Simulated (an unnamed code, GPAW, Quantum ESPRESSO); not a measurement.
# Angle-resolved view of monolayer T-VS2, part 6 of 6

Wanted: the bands by layer, the work function or ionisation potential, and valence spectra of monolayer T-VS2.

unnamed code, Quantum ESPRESSO 7.5 and GPAW 26.7.0; DFT, PBEsol, plane-wave PAW, default files, scalar-relativistic (the session's first sound run).

So far, work function, upper face (eV): step 3 (relaxing the atoms, PBEsol) 5.62; step 4 (bands by layer, PBEsol) 5.62; step 6 (Quantum ESPRESSO: planar potential) 5.61.

## Step 9: GPAW, plane waves

This step: DFT, PBEsol, PAW datasets of GPAW, plane waves, scalar-relativistic (GPAW 26.7.0).

GPAW, with its own PAW datasets and plane waves, is a further check on the main run's cell.

The input, run.py:

```python
import json
import numpy as np
from ase import Atoms
from ase.parallel import paropen
from gpaw import GPAW, PW, FermiDirac, Mixer, MixerDif, setup_paths

setup_paths.insert(0, '.')
atoms = Atoms(['S', 'V', 'S'],
              cell=[[3.264513, 0.0, 0.0], [1.632254, 2.827175, 0.0], [0.0, 0.0, 17.849478]],
              scaled_positions=[[0.777375, 0.559444, 0.579105], [0.444039, 0.226129, 0.5], [0.110703, 0.892814, 0.420895]],
              pbc=(True, True, True),
              magmoms=[0.0, 2.0, 0.0])
params = dict(mode=PW(420),
              xc='PBEsol',
              kpts={'size': (12, 12, 1), 'gamma': True},
              occupations=FermiDirac(0.05),
              nbands=-8,
              maxiter=200,
              txt='gs.txt',
              mixer=MixerDif(0.05, 8, 80))
atoms.calc = calc = GPAW(**params)
atoms.get_potential_energy()
ef = calc.get_fermi_level()
nk, ns = len(calc.get_ibz_k_points()), calc.get_number_of_spins()
out = dict(free=atoms.get_potential_energy(force_consistent=True), ef=ef, nel=calc.get_number_of_electrons(), cell=atoms.cell[:], frac=atoms.get_scaled_positions(wrap=False),
           eig=[[calc.get_eigenvalues(k, s) for k in range(nk)] for s in range(ns)], forces=atoms.get_forces(apply_constraint=False), moments=atoms.get_magnetic_moments())
out['v'] = calc.get_electrostatic_potential().mean(axis=(0, 1))
out['site_potential'] = calc.get_atomic_electrostatic_potentials()
dos = calc.dos(shift_fermi_level=False)
e = ef + np.arange(-30, 12, 0.05)
out['e'], out['dos'] = e - ef, dos.raw_dos(e, width=0.15)
kpts = [[-0.333333, 0.333333, 0.0], [-0.366667, 0.316667, 0.0], [-0.4, 0.3, 0.0], [-0.433333, 0.283333, 0.0], ..., [-0.35, 0.3, 0.0]]  # list cut here
bands = calc.fixed_density(kpts=kpts, symmetry='off', txt='bands.txt', convergence={'bands': -2})
out['band_e'] = [[bands.get_eigenvalues(k, s) for k in range(len(kpts))] for s in range(ns)]
bands.write('bands.gpw', mode='all')
with paropen('out.json', 'w') as f:
    json.dump(out, f, default=lambda a: a.tolist())
```

Run with:

```sh
$ gpaw-setup -f PBEsol S > setup.log
$ gpaw-setup -f PBEsol V > setup.log
$ OMP_NUM_THREADS=1 mpirun -n 4 gpaw python run.py > run.log
```

Numbers of over 12 decimals in the logs are rounded to 6 here.

The program printed:

```text
__  _  _
 | _ |_)|_||  |
 |__||  | ||/\| - 26.7.0

units:  Angstrom and eV
cores:  4
OpenMP: True

Versions:

Paths:

Git-hashes:

OMP_NUM_THREADS: 1

Environment variables:
  GPAW_CPUPY:          False
  GPAW_DEBUG:          False
  GPAW_MPI_BACKEND:    cgpaw
  GPAW_MPI_OPTIONS:    None
  GPAW_NO_C_EXTENSION: False
  GPAW_NO_GPU_MPI:     False
  GPAW_TRACE:          False
  GPAW_USE_GPUS:       False

Input parameters:
  mode=PW(ecut=420.0),
  kpts=MonkhorstPack(size=(12, 12, 1), gamma=True),
  maxiter=200,
  mixer=Pulay(name='pulay', nmaxold=8, beta=0.05, weight=80, sigma=0.015, g_ss=None),
  nbands=-8,
  occupations=Occupations(name='fermi-dirac', width=0.05, fixmagmom=False),
  xc=XC(name='PBEsol')

Diagonalizing LCAO Hamiltonian
Converting LCAO to pw mode

            S

       V S

Atoms  # Å, Bohr magnetons
|   | symbol |        x |        y |         z |    initial magnetic moments |
|---|--------|----------|----------|-----------|-----------------------------|
| 0 |      S | 3.450906 | 1.581646 | 10.336722 | ( 0.0000,  0.0000,  0.0000) |
| 1 |      V | 1.818671 | 0.639306 |  8.924739 | ( 0.0000,  0.0000,  2.0000) |
| 2 |      S | 1.818691 | 2.524141 |  7.512756 | ( 0.0000,  0.0000,  0.0000) |

Unit cell  # Å
| periodic |        x |        y |         z |   lengths |    angles |
|----------|----------|----------|-----------|-----------|-----------|
|      yes | 3.264513 | 0.000000 |  0.000000 |  3.264513 | 90.000000 |
|      yes | 1.632254 | 2.827175 |  0.000000 |  3.264532 | 90.000000 |
|      yes | 0.000000 | 0.000000 | 17.849478 | 17.849478 | 60.000247 |

Number of symmetries: 1
Symmetry operations  # r_c * U_cc + t_c -> r_c
|   | kind |            matrix            |
|---|------|------------------------------|
| 0 |  E   |  1, 0, 0,  0, 1, 0,  0, 0, 1 |

BZ-sampling:
  Number of BZ points: 144
  Number of IBZ points: 74

  Monkhorst-Pack size: [12, 12, 1]
  Monkhorst-Pack shift: [0.041667, 0.041667, 0.0]

K-points  # in reciprocal-cell coordinates
|     |                                coordinates |     weight |
|-----|--------------------------------------------|------------|
|   0 | ( -0.00000000,  -0.00000000,   0.00000000) | 0.00694444 |
|   1 | ( -0.00000000,   0.08333333,   0.00000000) | 0.01388889 |
|   2 | ( -0.00000000,   0.16666667,   0.00000000) | 0.01388889 |
|   3 | ( -0.00000000,   0.25000000,   0.00000000) | 0.01388889 |
|   4 | ( -0.00000000,   0.33333333,   0.00000000) | 0.01388889 |
|   5 | ( -0.00000000,   0.41666667,   0.00000000) | 0.01388889 |
|   6 | ( -0.00000000,   0.50000000,   0.00000000) | 0.00694444 |
|   7 | (  0.08333333,  -0.41666667,   0.00000000) | 0.01388889 |
|   8 | (  0.08333333,  -0.33333333,   0.00000000) | 0.01388889 |
|   9 | (  0.08333333,  -0.25000000,   0.00000000) | 0.01388889 |
| ... |                                            |            |
|  73 | (  0.50000000,   0.50000000,   0.00000000) | 0.00694444 |

Plane wave coefficients: 3299
Cutoff: 420.0 eV

Spin-components: 2 (collinear spins)
Bands:           21
Projectors:      16
Spin-degeneracy: 1
Datatype:        complex128

  Storage: CPU
  Wave functions: 164_052_672 bytes (41_013_168 per core)
  Projectors: 89_838_368 bytes (22_459_592 per core)

Parallelization:
  kpt:    4
  domain: 1
  band:   1

Density:
  Valence electrons: 25.0
  Components: 2
  Grid points: [16 16 90]
  Charge: 0.0  # |e|

Potential:
  Grid points: [16 16 90]

species:
  S:
    name:    Sulfur
    Z:       16.0
    valence: 6
    core:    10
    charge:  0.0  # [|e|]
    compensation charges:
      type: gauss
      rc: 0.24  # [Å]
      lmax: 2
    cutoffs:
      filter: 1.77  # [Å]
      core: 1.66  # [Å]
    projectors
    | kind |    occ | energy [eV] | rcut [Å] |
    |------|--------|-------------|----------|
    |   3s |  2.000 |     -17.192 |    0.974 |
    |   3p |  4.000 |      -6.978 |    0.979 |
    |    s |        |      10.020 |    0.974 |
    |    p |        |      20.234 |    0.979 |
    |    d |        |       0.000 |    0.900 |

    Using partial waves for S as LCAO basis

  V:
    name:    Vanadium
    Z:       23.0
    valence: 13
    core:    10
    charge:  0.0  # [|e|]
    compensation charges:
      type: gauss
      rc: 0.37  # [Å]
      lmax: 2
    cutoffs:
      filter: 2.14  # [Å]
      core: 0.96  # [Å]
    projectors
    | kind |    occ | energy [eV] | rcut [Å] |
    |------|--------|-------------|----------|
    |   3s |  2.000 |     -70.022 |    1.254 |
    |   4s |  2.000 |      -4.715 |    1.254 |
    |   3p |  6.000 |     -43.949 |    1.281 |
    |   4p |  0.000 |      -1.426 |    1.281 |
    |   3d |  3.000 |      -5.183 |    1.169 |
    |    d |        |      22.028 |    1.169 |

    Using partial waves for V as LCAO basis

Reference energy: -47473.137201  # eV

eigensolver:
  PPCG
  Converge bands: occupied
  niter=2

density mixing:
  Pulay-Mixer
  Linear mixing parameters: 0.05
  Old densities: 8
  Fourier metric: weight=80, sigma=0.015

occupation numbers:
  Fermi-Dirac:
    width: 0.0500  # eV

poisson solver:
  ecut: 3360.0  # eV

xc functional:
  name: PBEsol with 2 nearest neighbor stencil

convergence criteria:
- Maximum [total energy] change in last 3 cyles: 0.0005 eV / valence electron
- Maximum integral of absolute [dens]ity change: 0.0001 electrons / valence electron
- Maximum integral of absolute [eigenst]ate change: 4e-08 eV^2 / valence electron
maximum number of iterations: 200

SCF iterations
|iter     |      energy | eigst |  dens |  magmom |
|---------|-------------|-------|-------|---------|
|iter:   1|  -20.725941 | +0.37 |       |  +2.0016|
|iter:   2|  -20.640523 | -1.09 | -0.95 |  +1.9502|
|iter:   3|  -20.443038 | -1.82 | -1.00 |  +1.7939|
|iter:   4|  -20.383251 | -1.93 | -1.13 |  +1.6159|
|iter:   5|  -20.396873 | -2.18 | -1.25 |  +1.4284|
|iter:   6|  -20.431187 | -2.46 | -1.39 |  +1.0711|
|iter:   7|  -20.441805 | -3.34 | -1.83 |  +0.9345|
|iter:   8|  -20.447891 | -3.53 | -1.95 |  +0.8205|
|iter:   9|  -20.448276c| -4.13 | -2.12 |  +0.8138|
|iter:  10|  -20.452919c| -3.41 | -2.18 |  +0.7030|
|iter:  11|  -20.453170c| -4.40 | -2.45 |  +0.6896|
|iter:  12|  -20.452570c| -3.59 | -2.60 |  +0.6105|
|iter:  13|  -20.452966c| -4.74 | -2.75 |  +0.6315|
|iter:  14|  -20.453199c| -5.08 | -3.07 |  +0.6458|
|iter:  15|  -20.453071c| -5.05 | -3.17 |  +0.6309|
|iter:  16|  -20.452876c| -5.21 | -3.43 |  +0.6172|
|iter:  17|  -20.452847c| -6.28 | -3.52 |  +0.6148|
|iter:  18|  -20.452826c| -6.69 | -3.56 |  +0.6127|
|iter:  19|  -20.452816c| -7.18 | -3.62 |  +0.6117|
|iter:  20|  -20.452714c| -5.89 | -3.66 |  +0.6026|
|iter:  21|  -20.452733c| -7.16 | -4.00 |  +0.6034|
|iter:  22|  -20.452738c| -7.55c| -4.14c|  +0.6035|

Converged in 22 steps
Energy contributions relative to reference atoms: (reference = -47473.137201)

Energy contributions:
  Kinetic:           5.980655
  Coulomb:          -9.015503
  Zero:              0.207837
  External:          0.000000
  Xc:              -17.617584
  Entropy:          -0.016288
  Spinorbit:         0.000000
  ----------------------------
  Free energy:     -20.460882
  Extrapolated:    -20.452738

dipole moment: (-1.761460, 3.340762, 0.000002)  # |e|*Ang

Total magnetic moment: (0.000000, 0.000000, 0.603512)

Local magnetic moments
|        x |        y |         z |
|----------|----------|-----------|
| 0.000000 | 0.000000 | -0.025033 |  # S    0
| 0.000000 | 0.000000 |  0.582383 |  # V    1
| 0.000000 | 0.000000 | -0.025033 |  # S    2

Fermi level: -1.763
Eigenvalues  # (at kpt = [-0.000, -0.000, 0.000])
| band index |      eig [eV] | occ [0-1] |      eig [eV] | occ [0-1] |
|------------|---------------|-----------|---------------|-----------|
|          0 |       -66.690 |     1.000 |       -66.088 |     1.000 |
|        ... |               |           |               |           |
|          3 |       -40.568 |     1.000 |       -39.930 |     1.000 |
|          4 |       -16.001 |     1.000 |       -15.997 |     1.000 |
|          5 |       -14.650 |     1.000 |       -14.669 |     1.000 |
|          6 |        -7.039 |     1.000 |        -6.922 |     1.000 |
|          7 |        -4.889 |     1.000 |        -4.717 |     1.000 |
|          8 |        -4.889 |     1.000 |        -4.717 |     1.000 |
|          9 |        -3.549 |     1.000 |        -3.544 |     1.000 |
|         10 |        -2.294 |     1.000 |        -1.693 |     0.200 |
|         11 |        -2.294 |     1.000 |        -1.693 |     0.198 |
|         12 |        -1.657 |     0.108 |        -1.588 |     0.030 |
|         13 |        -1.546 |     0.013 |        -1.588 |     0.030 |
|         14 |        -1.546 |     0.013 |        -1.105 |     0.000 |
|         15 |         1.521 |     0.000 |         1.675 |     0.000 |
|         16 |         1.521 |     0.000 |         1.675 |     0.000 |
|         17 |         3.332 |     0.000 |         3.366 |     0.000 |
|         18 |         3.636 |     0.000 |         3.653 |     0.000 |
|        ... |               |           |               |           |
|         20 |         4.742 |     0.000 |         4.839 |     0.000 |

No gap
No difference between direct/indirect transitions

Forces  # eV/Ang
|        x |        y |        z |
|----------|----------|----------|
|  0.00015 |  0.00028 |  0.14460 |  # S    0
| -0.00000 |  0.00000 |  0.00002 |  # V    1
| -0.00015 | -0.00028 | -0.14453 |  # S    2

  Forces:  0.162  #

Max RSS: 314.953  # MiB
```

Hardware: 4 MPI ranks of AMD EPYC 9R14 (Zen 4), shared host.

This step gave:

| Property | Result |
| --- | --- |
| free energy | -20.46 eV |
| Fermi energy | -1.763 eV |
| site moments | -0.025, 0.582, -0.025 μB |
| absolute magnetization | 0.6324 μB |
| work function, upper face | 5.621 eV |
| work function, lower face | 5.621 eV |
| DOS at the Fermi level | 1.929 states/eV/cell |

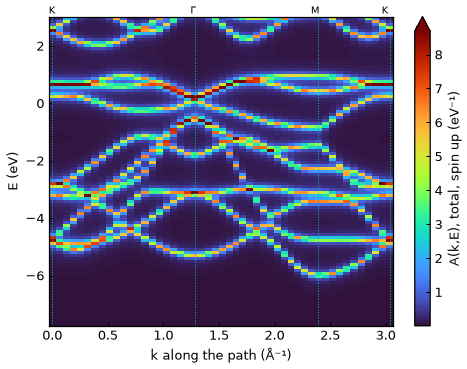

A(k,E), total, spin up over k along the path and E. Zero: Fermi level.

Peaks of A(k,E) at the labelled points: for each region the eleven nearest the zero at most, each over 6 % of that point's highest, and the highest may be left out; weight and spread sum the levels within three half widths or 0.3 eV, so near peaks share levels. Peaks of the spectral function, the first 40 of 87 rows:

```csv
point,weight on,E (eV),A (1/eV),weight near the peak,rms spread of levels (eV)
K,total,-4.8,16.61,6,0.083
K,total,-4.72,19.38,6,0.083
K,total,-3.18,12.55,2,0.01
K,total,-2.82,15.42,4,0.052
K,total,-2.72,15.2,4,0.052
K,total,0.28,6.644,1,0
K,total,0.68,13.14,3,0.097
K,total,0.9,7.234,3,0.097
K,total,1.22,12.77,2,0
K,total,2.58,13.15,4,0.13
K,total,2.84,13.17,4,0.13
K,top,-4.8,4.577,1.736,0.084
K,top,-4.72,5.531,1.736,0.084
K,top,-3.18,4.754,0.764,0.01
K,top,-2.82,4.536,1.173,0.052
K,top,-2.72,4.478,1.173,0.052
K,top,0.28,0.397,0.055,0
K,top,0.68,2.202,0.399,0.072
K,top,0.88,0.527,0.399,0.072
K,top,1.22,2.036,0.321,0
K,top,2.58,3.338,1.008,0.13
K,top,2.84,3.284,1.008,0.13
K,middle,-4.8,3.64,1.137,0.076
K,middle,-4.72,3.856,1.137,0.076
K,middle,-3.18,0.738,0.1,0.01
K,middle,-2.82,4.531,1.183,0.052
K,middle,-2.72,4.425,1.183,0.052
K,middle,0.28,4.367,0.663,0
K,middle,0.68,6.947,1.708,0.101
K,middle,0.9,4.637,1.708,0.101
K,middle,1.22,6.974,1.091,0
K,middle,2.58,4.35,1.343,0.13
K,middle,2.84,4.501,1.343,0.13
Γ,total,-5.28,7.288,2,0.059
Γ,total,-5.16,7.376,2,0.059
Γ,total,-3.12,13.65,4,0.086
Γ,total,-2.96,13.68,4,0.086
Γ,total,-1.78,12.73,2,0.003
Γ,total,-0.54,12.63,2,0
Γ,total,0.08,21.69,7,0.06
```

From the Fermi level. Table of planar mean, electrostatic potential by z:

```csv
z (Å),"planar mean, electrostatic potential (eV)"
0,5.62
1,5.62
2,5.62
3,5.62
4,5.62
5,5.60
6,5.22
7,-3.52
8,-7.54
9,-13.7
10,-10.8
11,-0.246
12,5.38
13,5.61
14,5.62
15,5.62
16,5.62
17,5.62
```

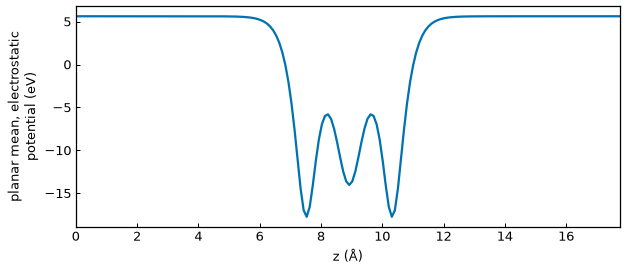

Planar mean, electrostatic potential, plotted against z.

The DOS has structure finer than the step of the table below, so its rows give means over 1 eV, whole bins alone (the curve runs from -15.5 to 5.8 eV). Peaks (eV: height): -12.2: 5.14, -4.7: 4.83, -3.1: 5.25, -2.0: 2.79, -1.5: 2.65, 0.7: 4.47, 3.2: 3.75.

Table of DOS by E, zero at the Fermi level; means over each step:

```csv
E (eV),DOS (states/eV/cell)
-15,1.5e-4
-14,0.436
-13,1.43
-12,2.13
-11,0
-10,0
-9,0
-8,0
-7,0
-6,0.367
-5,2.48
-4,1.97
-3,3.73
-2,2.31
-1,1.30
0,1.90
1,3.64
2,1.10
3,2.91
4,0.302
5,0.179
```

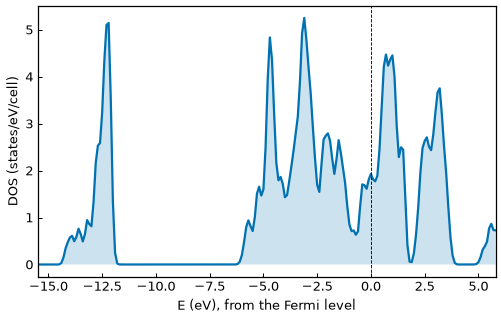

DOS against E.

Levels are drawn here with a half width of 0.05 eV, so heights of A(k,E) don't compare between steps with other widths.

## Step 10: One cell, several programs

Each program ran the same cell and functional with its own potentials and basis. Levels are from each run's zero of energy.

```csv
quantity,unnamed code,QE,GPAW
"work function, upper face (eV)",5.62,5.61,5.62
level at K (eV),0.30,0.29,0.28
level at K (eV),0.71,0.71,0.69
level at K (eV),0.71,0.71,0.69
level at K (eV),0.87,0.88,0.89
level at Γ (eV),0.05,0.06,0.07
level at Γ (eV),0.05,0.06,0.07
level at Γ (eV),0.13,0.12,0.10
level at Γ (eV),0.18,0.17,0.17
level at M (eV),-0.82,-0.83,-0.84
level at M (eV),-0.38,-0.38,-0.36
level at M (eV),0.46,0.45,0.43
level at M (eV),0.98,0.96,0.95
```

## Step 11: Summary of results

```json
{
  "work function": "5.62 eV"
}
```

The Fermi level of monolayer T-VS2 lies 5.62 eV below the vacuum. At 21.2 eV the valence spectrum has its highest listed peaks within 10.8 eV at 0.2 eV (V 3d), 2.0 eV (S 3p), 3.1 eV (S 3p) and 4.7 eV (S 3p). At 1486.7 eV the valence spectrum has its highest listed peaks within 13 eV at 2.0 eV (S 3p), 3.1 eV (S 3p), 4.7 eV (S 3p) and 12.4 eV (S 3s). The shell named is the one with most of the intensity, cross sections included, not always the one with most states there. In the main run, from 1486.7 eV towards hard X-rays the S 3s share grows by 28 points, as its cross section falls more slowly with photon energy than those of the shells it gains on. The plane-wave programs agree on the work function, upper face to 0.01 eV. Over the 12 levels in this table, those of QE differ from the unnamed code's by 0.009 eV on average and 0.013 eV at most, matching each to the nearest level within 0.3 eV. Over the 12 levels in this table, those of GPAW differ from the unnamed code's by 0.022 eV on average and 0.031 eV at most, matching each to the nearest level within 0.3 eV. The state is magnetic, reached from one typed start. The structure comes from a computed Materials Project entry, not from a measurement. The in-plane lattice is the parent's, not this functional's own. Small or evenly spaced maxima in the DOS and spectra can be ripples of the k-mesh.

[Logs are printed without paths, hosts, clocks, repeated set-up lines and the standing remarks that a program may print on its own settings, such as how far it seeks lower states.]

[Hosts, paths, dates, database ids (printed as entryN), source tags and the programs' standing remarks are cut or masked in the printed files.]

[Maps of the electrostatic potential energy from the unnamed code leave out the sawtooth potential of an applied field or a dipole correction, so their vacuum need not be flat; work functions include it.]
